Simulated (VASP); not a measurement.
# MnSi with PBEsol + D3(BJ) + U: from relaxation to properties, part 7 of 11

What structure and properties does PBEsol + D3(BJ) + U give MnSi, and how near are they to the measured ones? The start is a cell from a database of measured crystal structures.

VASP 6.6.1; PBEsol with D3(BJ), DFT+U (Mn d 5 eV), spin-polarised from a ferromagnetic start; plane waves and PAW (Mn_pv, Si).

Still holding for the runs below: The magnetic state follows from one typed start and may not be the lowest.

So far, moment of the cell, from the last line of the log (μB): step 2 (relaxing cell and atoms (PBEsol + D3(BJ) + U)) 15.3; step 3 (second relaxation) 15.2; step 5 (band structure (PBEsol + D3(BJ) + U)) 15.2; step 6 (total and projected DOS (PBEsol + D3(BJ) + U)) 15.1.

The database entry behind the starting cell differs from later determinations by our own check (0.1 to 0.3 % short, probably kX units), so it need not match the best structure at ambient conditions.

### 7. Vibrations at Γ (PBEsol + D3(BJ) + U)

Zone-centre modes test whether the atoms sit at a minimum within this cell. IBRION = 6 takes the force constants from differences of forces between displaced cells, so the forces must be tight.

File INCAR:

```
SYSTEM = MnSi
PREC = Accurate
ENCUT = 400
EDIFF = 1E-08
NELM = 100
ISMEAR = 1
SIGMA = 0.2
LREAL = .FALSE.
ALGO = Normal
GGA = PS
IVDW = 12
NBANDS = 56
ISPIN = 2
MAGMOM = 4.054 4.054 4.054 4.054 -0.135 -0.135 -0.135 -0.135
LDAU = .TRUE.
LDAUTYPE = 2
LDAUL = 2 -1
LDAUU = 5 0
LDAUJ = 0 0
LDAUPRINT = 1
LASPH = .TRUE.
LMAXMIX = 4
LORBIT = 11
LWAVE = .FALSE.
LCHARG = .FALSE.
KPAR = 4
IBRION = 6
NFREE = 2
POTIM = 0.015
ISIF = 2
NSW = 1
```

File POSCAR:

```
MnSi
1.0
    4.9185506269      0.0000000000      0.0000000000
    0.0000000000      4.9185506269      0.0000000000
    0.0000000000      0.0000000000      4.9185506269
Mn Si
4 4
Direct
    0.1474344538      0.1474344538      0.1474344538
    0.3525655462      0.8525655462      0.6474344538
    0.6474344538      0.3525655462      0.8525655462
    0.8525655462      0.6474344538      0.3525655462
    0.8459771784      0.8459771784      0.8459771784
    0.6540228216      0.1540228216      0.3459771784
    0.3459771784      0.6540228216      0.1540228216
    0.1540228216      0.3459771784      0.6540228216
```

File KPOINTS:

```
Automatic mesh
0
Gamma
6 6 6
0 0 0
```

PAW data sets: Mn_pv and Si (PBE family, release 64).

The run is started by

```console
$ mpirun -np 4 vasp_std
```

Log:

```text
[... set-up lines as in an earlier step ...]
 entering main loop
       N       E                     dE             d eps       ncg     rms          rms(c)
DAV:   1     0.685543761283E+03    0.68554E+03   -0.30553E+04  5688   0.113E+03
DAV:   2    -0.265378406565E+01   -0.68820E+03   -0.64627E+03  5392   0.369E+02
DAV:   3    -0.491596900855E+02   -0.46506E+02   -0.44766E+02  5960   0.108E+02
DAV:   4    -0.502254288581E+02   -0.10657E+01   -0.10595E+01  6240   0.157E+01
DAV:   5    -0.502418327758E+02   -0.16404E-01   -0.16402E-01  5920   0.219E+00    0.261E+01
DAV:   6    -0.515368997501E+02   -0.12951E+01   -0.46336E+01  5808   0.576E+01    0.329E+01
DAV:   7    -0.490057584858E+02    0.25311E+01   -0.10800E+01  5800   0.281E+01    0.118E+01
DAV:   8    -0.492445044946E+02   -0.23875E+00   -0.89172E-01  6904   0.488E+00    0.720E+00
DAV:   9    -0.491411612291E+02    0.10334E+00   -0.26824E-01  6616   0.328E+00    0.428E+00
DAV:  10    -0.492416418175E+02   -0.10048E+00   -0.66346E-02  6296   0.176E+00    0.194E+00
DAV:  11    -0.492548883741E+02   -0.13247E-01   -0.32751E-02  6712   0.104E+00    0.375E-01
DAV:  12    -0.492552716004E+02   -0.38323E-03   -0.34017E-03  5952   0.255E-01    0.224E-01
DAV:  13    -0.492554454207E+02   -0.17382E-03   -0.17789E-04  6416   0.761E-02    0.780E-02
DAV:  14    -0.492554303714E+02    0.15049E-04   -0.51963E-05  6176   0.424E-02    0.436E-02
DAV:  15    -0.492554291216E+02    0.12498E-05   -0.14556E-05  6104   0.200E-02    0.254E-02
DAV:  16    -0.492554341425E+02   -0.50209E-05   -0.27682E-06  5976   0.102E-02    0.152E-02
DAV:  17    -0.492554357118E+02   -0.15692E-05   -0.12139E-06  6192   0.564E-03    0.722E-03
DAV:  18    -0.492554358089E+02   -0.97081E-07   -0.40769E-07  6688   0.343E-03    0.129E-03
DAV:  19    -0.492554357995E+02    0.93805E-08   -0.34618E-08  4816   0.839E-04
   1 F= -.51716372E+02 E0= -.51714039E+02  d E =-.700199E-02  mag=    15.0560
 Found     2 degrees of freedom:
 Finite differences POTIM= 0.01500 DOF=   2
 bond charge predicted
       N       E                     dE             d eps       ncg     rms          rms(c)
DAV:   1    -0.492200581866E+02    0.35378E-01   -0.11378E+00 34288   0.198E+01    0.995E-01
DAV:   2    -0.492532278890E+02   -0.33170E-01   -0.27830E-01 25816   0.273E+00    0.430E-01
DAV:   3    -0.492546251401E+02   -0.13973E-02   -0.80638E-03 28672   0.635E-01    0.155E-01
DAV:   4    -0.492546295749E+02   -0.44348E-05   -0.51192E-04 28760   0.150E-01    0.119E-01
DAV:   5    -0.492545816203E+02    0.47955E-04   -0.37536E-05 34512   0.962E-02    0.784E-02
DAV:   6    -0.492545626765E+02    0.18944E-04   -0.44810E-05 36264   0.995E-02    0.172E-02
DAV:   7    -0.492545643489E+02   -0.16724E-05   -0.12516E-05 27504   0.239E-02    0.691E-03
DAV:   8    -0.492545643567E+02   -0.78253E-08   -0.28058E-07 31152   0.392E-03    0.354E-03
DAV:   9    -0.492545643528E+02    0.39163E-08   -0.59203E-08 28072   0.287E-03
   2 F= -.51715508E+02 E0= -.51713122E+02  d E =-.715746E-02  mag=    15.0628
[...]
3 F= -.51715884E+02 E0= -.51713602E+02  d E =-.684676E-02  mag=    15.0493
[...]
4 F= -.51715581E+02 E0= -.51713220E+02  d E =-.708306E-02  mag=    15.0587
 Finite differences progress:
  Degree of freedom:   2/  2
  Displacement:        1/  2
  Total:               3/  4
 bond charge predicted
       N       E                     dE             d eps       ncg     rms          rms(c)
DAV:   1    -0.492548977526E+02   -0.26374E-03   -0.10111E-01 25096   0.902E-01    0.166E-01
DAV:   2    -0.492552813245E+02   -0.38357E-03   -0.71189E-03 30384   0.748E-01    0.162E-01
DAV:   3    -0.492552212873E+02    0.60037E-04   -0.57951E-04 28736   0.408E-01    0.875E-02
DAV:   4    -0.492552089562E+02    0.12331E-04   -0.12238E-04 28320   0.503E-02    0.289E-02
DAV:   5    -0.492552070329E+02    0.19233E-05   -0.20941E-05 32184   0.760E-02    0.119E-02
DAV:   6    -0.492552076269E+02   -0.59401E-06   -0.57364E-06 29088   0.195E-02    0.679E-03
DAV:   7    -0.492552078654E+02   -0.23848E-06   -0.88219E-07 28488   0.751E-03    0.290E-03
DAV:   8    -0.492552079162E+02   -0.50817E-07   -0.13465E-07 29080   0.312E-03    0.121E-03
DAV:   9    -0.492552079147E+02    0.14588E-08   -0.18462E-08 20096   0.143E-03
   5 F= -.51716133E+02 E0= -.51713827E+02  d E =-.691875E-02  mag=    15.0535
 Finite differences progress:
  Degree of freedom:   2/  2
  Displacement:        2/  2
  Total:               4/  4
```

The job ended after 10 min (4 MPI ranks of Intel Xeon Platinum 8488C (Sapphire Rapids), shared host; peak memory 4.5 GiB).

Parts of OUTCAR (step 7):

```text
   k-points           NKPTS =     24   k-points in BZ     NKDIM =     24   number of bands    NBANDS=     56

   NELECT =      68.0000    total number of electrons

 Edisp (eV)   -2.46095

atom =   1  type =  1  l = 2

 onsite density matrix

spin component  1

  0.9060 -0.0061 -0.0019 -0.0060  0.0005
 -0.0061  0.9060  0.0005 -0.0060 -0.0020
 -0.0019  0.0005  0.8977  0.0015 -0.0000
 -0.0060 -0.0060  0.0015  0.9061  0.0013
  0.0005 -0.0020 -0.0000  0.0013  0.8977

spin component  2

  0.0867  0.0102 -0.0035  0.0101  0.0060
  0.0102  0.0863 -0.0033  0.0106 -0.0061
 -0.0035 -0.0033  0.1123  0.0066 -0.0001
  0.0101  0.0106  0.0066  0.0863  0.0002
  0.0060 -0.0061 -0.0001  0.0002  0.1124

 occupancies and eigenvectors

  o =  0.0738  v =  0.0000  0.0000  0.0000  0.0000  0.0000  0.1215 -0.7424 -0.1603  0.6232 -0.1411      0.0000  0.0000  0.0000  0.0000  0.0000  0.0000  0.0000  0.0000  0.0000  0.0000
  o =  0.0747  v =  0.0000  0.0000  0.0000  0.0000  0.0000  0.7888 -0.2870  0.1361 -0.4987 -0.1679      0.0000  0.0000  0.0000  0.0000  0.0000  0.0000  0.0000  0.0000  0.0000  0.0000
  o =  0.1070  v =  0.0000  0.0000  0.0000  0.0000  0.0000  0.5738  0.5787  0.0118  0.5794 -0.0051      0.0000  0.0000  0.0000  0.0000  0.0000  0.0000  0.0000  0.0000  0.0000  0.0000
  o =  0.1140  v =  0.0000  0.0000  0.0000  0.0000  0.0000  0.0181  0.1474 -0.8778 -0.1511 -0.4297      0.0000  0.0000  0.0000  0.0000  0.0000  0.0000  0.0000  0.0000  0.0000  0.0000
  o =  0.1144  v =  0.0000  0.0000  0.0000  0.0000  0.0000 -0.1830  0.0990  0.4303  0.0660 -0.8759      0.0000  0.0000  0.0000  0.0000  0.0000  0.0000  0.0000  0.0000  0.0000  0.0000
  o =  0.8939  v = -0.5756 -0.5809  0.0116 -0.5752 -0.0170  0.0000  0.0000  0.0000  0.0000  0.0000      0.0000  0.0000  0.0000  0.0000  0.0000  0.0000  0.0000  0.0000  0.0000  0.0000
  o =  0.8973  v =  0.1168  0.0095  0.9477 -0.1155  0.2735  0.0000  0.0000  0.0000  0.0000  0.0000      0.0000  0.0000  0.0000  0.0000  0.0000  0.0000  0.0000  0.0000  0.0000  0.0000
  o =  0.8973  v = -0.0837  0.1217 -0.2733 -0.0727  0.9477  0.0000  0.0000  0.0000  0.0000  0.0000      0.0000  0.0000  0.0000  0.0000  0.0000  0.0000  0.0000  0.0000  0.0000  0.0000
  o =  0.9125  v =  0.5424  0.2420 -0.1410 -0.7876 -0.0842  0.0000  0.0000  0.0000  0.0000  0.0000      0.0000  0.0000  0.0000  0.0000  0.0000  0.0000  0.0000  0.0000  0.0000  0.0000
  o =  0.9125  v = -0.5949  0.7675  0.0848 -0.1741 -0.1400  0.0000  0.0000  0.0000  0.0000  0.0000      0.0000  0.0000  0.0000  0.0000  0.0000  0.0000  0.0000  0.0000  0.0000  0.0000

atom =   2  type =  1  l = 2

 onsite density matrix

spin component  1

  0.9058  0.0062 -0.0019  0.0062  0.0007
  0.0062  0.9058 -0.0005 -0.0062  0.0019
 -0.0019 -0.0005  0.8976 -0.0012 -0.0000
  0.0062 -0.0062 -0.0012  0.9057 -0.0019
  0.0007  0.0019 -0.0000 -0.0019  0.8977

spin component  2

  0.0875 -0.0103 -0.0034 -0.0103  0.0055
 -0.0103  0.0871  0.0032  0.0109  0.0063
 -0.0034  0.0032  0.1125 -0.0072  0.0000
 -0.0103  0.0109 -0.0072  0.0871  0.0009
  0.0055  0.0063  0.0000  0.0009  0.1119

 occupancies and eigenvectors

  o =  0.0744  v =  0.0000  0.0000  0.0000  0.0000  0.0000 -0.0950  0.6393 -0.1993 -0.7328 -0.0744      0.0000  0.0000  0.0000  0.0000  0.0000  0.0000  0.0000  0.0000  0.0000  0.0000
  o =  0.0752  v =  0.0000  0.0000  0.0000  0.0000  0.0000  0.7868  0.4802  0.0915  0.3134 -0.2091      0.0000  0.0000  0.0000  0.0000  0.0000  0.0000  0.0000  0.0000  0.0000  0.0000
  o =  0.1081  v =  0.0000  0.0000  0.0000  0.0000  0.0000 -0.6030  0.5455  0.0460  0.5578 -0.1602      0.0000  0.0000  0.0000  0.0000  0.0000  0.0000  0.0000  0.0000  0.0000  0.0000
  o =  0.1139  v =  0.0000  0.0000  0.0000  0.0000  0.0000 -0.0400 -0.2504 -0.3110 -0.0357 -0.9153      0.0000  0.0000  0.0000  0.0000  0.0000  0.0000  0.0000  0.0000  0.0000  0.0000
  o =  0.1145  v =  0.0000  0.0000  0.0000  0.0000  0.0000  0.0818  0.0211 -0.9236  0.2290  0.2956      0.0000  0.0000  0.0000  0.0000  0.0000  0.0000  0.0000  0.0000  0.0000  0.0000
[...]
0.725164  0.725164  0.725164     0.092573    0.107848   -0.343359
      1.734111  4.193387  3.184439    -0.185158   -0.188793    0.156037
      3.184439  1.734111  4.193387     0.071212    0.350684   -0.083989
      4.193387  3.184439  1.734111     0.348943    0.054043   -0.103332
      4.160982  4.160982  4.160982     0.118731   -0.351939    0.151333
      3.216844  0.757569  1.701706    -0.112855   -0.078406    0.112316
      1.701706  3.216844  0.757569    -0.349253   -0.149450   -0.087831
      0.757569  1.701706  3.216844    -0.117667    0.124082    0.351480

   8 f  =    7.005983 THz    44.019891 2PiTHz  233.694448 cm-1    28.974406 meV
             X         Y         Z           dx          dy          dz
      0.725164  0.725164  0.725164    -0.338739    0.121708   -0.035417
      1.734111  4.193387  3.184439    -0.171724    0.300095    0.148064
      3.184439  1.734111  4.193387     0.221890   -0.051537   -0.220459
      4.193387  3.184439  1.734111     0.054875    0.126849    0.333105
      4.160982  4.160982  4.160982     0.194073   -0.020443   -0.318232
      3.216844  0.757569  1.701706     0.333339   -0.184933    0.159686
      1.701706  3.216844  0.757569    -0.029612   -0.164904   -0.147606
      0.757569  1.701706  3.216844    -0.168877   -0.329394   -0.010940

   9 f  =    7.005983 THz    44.019891 2PiTHz  233.694448 cm-1    28.974406 meV
             X         Y         Z           dx          dy          dz
      0.725164  0.725164  0.725164    -0.048936   -0.315062   -0.080986
      1.734111  4.193387  3.184439     0.248869    0.003020    0.281847
      3.184439  1.734111  4.193387     0.267212    0.008563    0.264674
      4.193387  3.184439  1.734111    -0.030593    0.326645   -0.063813
      4.160982  4.160982  4.160982    -0.269314    0.003573    0.010854
      3.216844  0.757569  1.701706    -0.020989   -0.289730   -0.293559
      1.701706  3.216844  0.757569    -0.037903    0.273428   -0.307879
      0.757569  1.701706  3.216844    -0.286228   -0.019875    0.025174

  10 f  =    6.794167 THz    42.689011 2PiTHz  226.629020 cm-1    28.098405 meV
             X         Y         Z           dx          dy          dz
      0.725164  0.725164  0.725164     0.199049   -0.166933    0.275286
      1.734111  4.193387  3.184439    -0.372659    0.064131    0.003370
      3.184439  1.734111  4.193387    -0.294876    0.029674    0.195825
      4.193387  3.184439  1.734111     0.276832    0.260737    0.082831
      4.160982  4.160982  4.160982     0.303305   -0.077497   -0.145253
      3.216844  0.757569  1.701706    -0.126401   -0.202314   -0.246982
      1.701706  3.216844  0.757569    -0.168418    0.070276   -0.102329
      0.757569  1.701706  3.216844     0.261287   -0.054542   -0.289905

  11 f  =    6.794167 THz    42.689011 2PiTHz  226.629020 cm-1    28.098405 meV
             X         Y         Z           dx          dy          dz
      0.725164  0.725164  0.725164    -0.281575   -0.214187    0.114936
      1.734111  4.193387  3.184439    -0.045250   -0.309701   -0.230123
      3.184439  1.734111  4.193387    -0.000233    0.363989   -0.118741
      4.193387  3.184439  1.734111    -0.236558    0.268475    0.003554
    [... 144 further lines ...]
      3.216844  0.757569  1.701706     0.022711    0.288712   -0.000725
      1.701706  3.216844  0.757569     0.022423    0.288430    0.002903
      0.757569  1.701706  3.216844     0.022437    0.288428   -0.000703

 ELASTIC MODULI CONTR FROM IONIC RELAXATION (kBar)
 Direction    XX          YY          ZZ          XY          YZ          ZX
 --------------------------------------------------------------------------------
 XX       -1148.0016    557.7070    557.7070     -0.0000      0.0000      0.0000
 YY         557.7070  -1148.0016    557.7070      0.0000      0.0000     -0.0000
 ZZ         557.7070    557.7070  -1148.0016     -0.0000     -0.0000      0.0000
 XY          -0.0000      0.0000     -0.0000   -815.9002     -0.0000      0.0000
 YZ           0.0000      0.0000     -0.0000     -0.0000   -815.9002      0.0000
 ZX           0.0000     -0.0000      0.0000      0.0000      0.0000   -815.9002
 --------------------------------------------------------------------------------

 magnetization (x)
# of ion       s       p       d       tot
------------------------------------------
    1        0.015   0.007   4.018   4.040
    2        0.015   0.007   4.018   4.040
    3        0.015   0.007   4.018   4.040
    4        0.015   0.007   4.018   4.040
    5       -0.008  -0.140   0.000  -0.148
    6       -0.008  -0.140   0.000  -0.148
    7       -0.008  -0.140   0.000  -0.148
    8       -0.008  -0.140   0.000  -0.148
--------------------------------------------------
tot          0.029  -0.531  16.073  15.571

[... 7 parts as in an earlier step ...]

[... 14 further parts left out ...]
[key lines of the parts left out:]
E-fermi :   8.8435
```

CONTCAR:

```
MnSi
   1.00000000000000
     4.9185506269000001    0.0000000000000000    0.0000000000000000
     0.0000000000000000    4.9185506269000001    0.0000000000000000
     0.0000000000000000    0.0000000000000000    4.9185506269000001
  Mn              Si
     4     4
Direct
     0.1474344538000025    0.1474344538000025    0.1474344538000025
     0.3525655461999975    0.8525655461999975    0.6474344538000025
     0.6474344538000025    0.3525655461999975    0.8525655461999975
     0.8525655461999975    0.6474344538000025    0.3525655461999975
     0.8429274995133029    0.8459771783999984    0.8459771783999984
     0.6540228216000017    0.1540228216000017    0.3459771783999983
     0.3459771783999983    0.6540228216000017    0.1540228216000017
     0.1540228216000017    0.3459771783999983    0.6540228216000017
```

The last energy, forces, stress and levels in OUTCAR belong to the last displaced cell, not to the cell of POSCAR. A U on the itinerant d states of such a compound is hard to justify; it moves the bands at the Fermi level.

This step gave:

```yaml
bands: 56
pressure_of_the_cell: -0.4838 GPa
largest_force_of_the_cell: 0.03180 eV/Å
```

The modes at Γ (shares of kinetic energy by element, %):

| mode | frequency (cm⁻¹) | symmetry | Mn % | Si % |
| --- | --- | --- | --- | --- |
| 1 | -0.7 | acoustic | 66 | 34 |
| 2 | -0.7 | acoustic | 66 | 34 |
| 3 | -0.7 | acoustic | 66 | 34 |
| 4 | 52.3 | E | 60 | 40 |
| 5 | 52.3 | E | 60 | 40 |
| 6 | 68.0 | T | 40 | 60 |
| 7 | 68.0 | T | 40 | 60 |
| 8 | 68.0 | T | 40 | 60 |
| 9 | 103.1 | T | 57 | 43 |
| 10 | 103.1 | T | 57 | 43 |
| 11 | 103.1 | T | 57 | 43 |
| 12 | 173.2 | A | 100 | 0 |
| 13 | 226.6 | T | 56 | 44 |
| 14 | 226.6 | T | 56 | 44 |
| 15 | 226.6 | T | 56 | 44 |
| 16 | 233.7 | T | 50 | 50 |
| 17 | 233.7 | T | 50 | 50 |
| 18 | 233.7 | T | 50 | 50 |
| 19 | 239.0 | E | 40 | 60 |
| 20 | 239.0 | E | 40 | 60 |
| 21 | 294.8 | A | 0 | 100 |
| 22 | 312.1 | T | 30 | 70 |
| 23 | 312.1 | T | 30 | 70 |
| 24 | 312.1 | T | 30 | 70 |

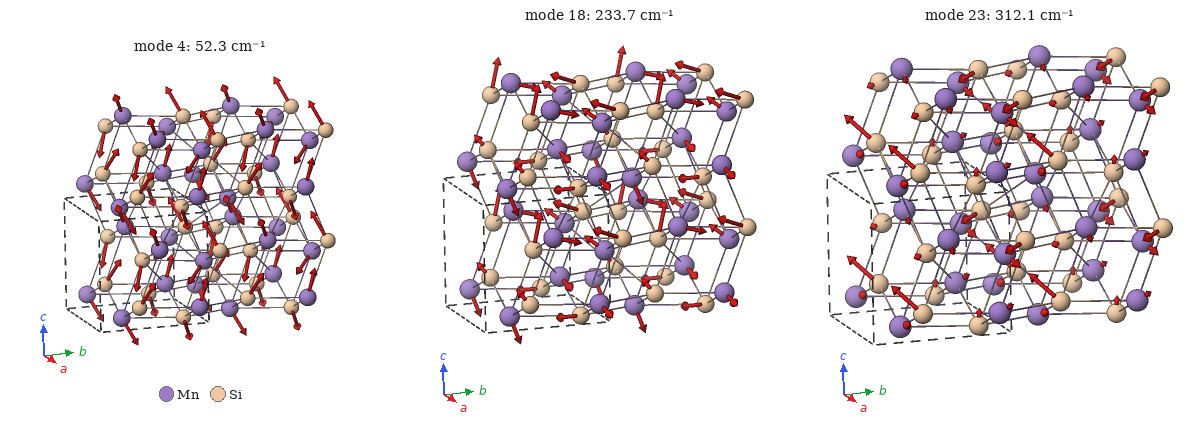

Displacement patterns of modes 4, 18 and 23 at Γ; arrows are exaggerated. 2×2×2 cells are drawn.

The three acoustic modes lie within 0.7 cm⁻¹ of zero, and all others are real. By the characters of their eigenvectors the optical modes sort into (cm⁻¹) Raman active: E 52, T 68, T 103, A 173, T 227, T 234, E 239, A 295, T 312; infrared active: T 68, T 103, T 227, T 234, T 312.

(Continued in part 8 of 11.)

[Lines on the potential files, build, host, timing and source positions are cut from VASP's logs without a mark.]

[Logs are printed without paths, hosts, clocks, repeated set-up lines and the standing remarks that a program may print on its own settings, such as how far it seeks lower states.]

[Hosts, paths, dates, database ids (printed as entryN), source tags and the programs' standing remarks are cut or masked in the printed files.]

[A measured line is paired with the nearest computed mode of its activity, which favours agreement.]

[In band tables of VASP the shares of atoms and orbitals are scaled to a sum of 1 inside the atoms' spheres.]
